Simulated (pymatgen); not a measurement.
# X-ray and neutron powder patterns of Sr₂RuH₆

Sr₂RuH₆, cubic, space group Fm3̄m (No. 225); a = 7.600 Å. The two patterns below are simulations from the same structure, for Cu Kα₁ radiation (1.5406 Å) and neutrons of 1.1545 Å (without magnetic scattering). The axis d doesn’t depend on the wavelength, so lines of the same planes stand at the same place.

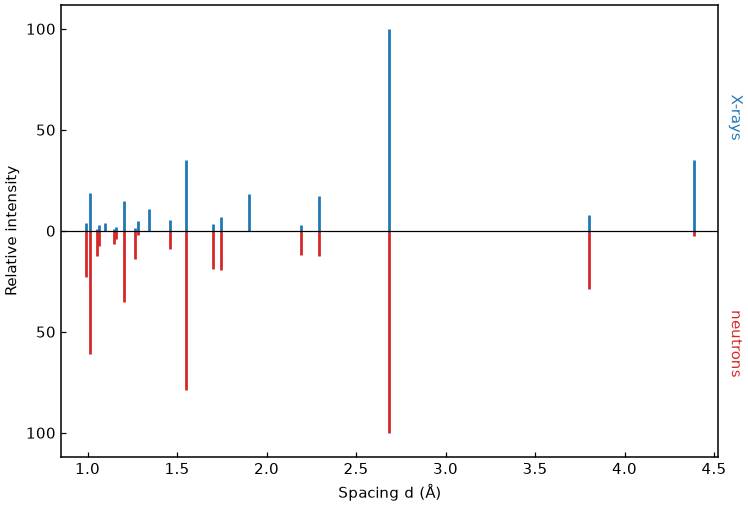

(220), at d = 2.687 Å, is the strongest line with both in the range shown. (422) goes from 35 % with X-rays to 79 % with neutrons. (111) goes from 35 % with X-rays to 2 % with neutrons. X-rays scatter from electrons, so Ru with 44 of them outweighs H with 1, and the atoms' scattering falls off towards small d. Neutrons scatter from nuclei, without such a fall-off, and with scattering lengths that have nothing to do with the number of electrons: 7.0 fm for Ru, 7.0 fm for Sr and −3.7 fm for H. The negative sign of H means a phase opposite to that of the other nuclei. The X-ray pattern was computed with B factors of 0.3 to 0.4 Å², the neutron pattern with the atoms at rest. Both patterns are scaled to their strongest line in the range shown; lines under about 0.5 % are missing.

Wall times of the underlying runs (pymatgen, Sr2H6Ru), all on 1 thread of AMD EPYC 9R45 (Zen 5), shared host:

| run | wall time |
| --- | --- |
| X-ray powder pattern | 1.4 s |
| neutron powder pattern | 1.4 s |
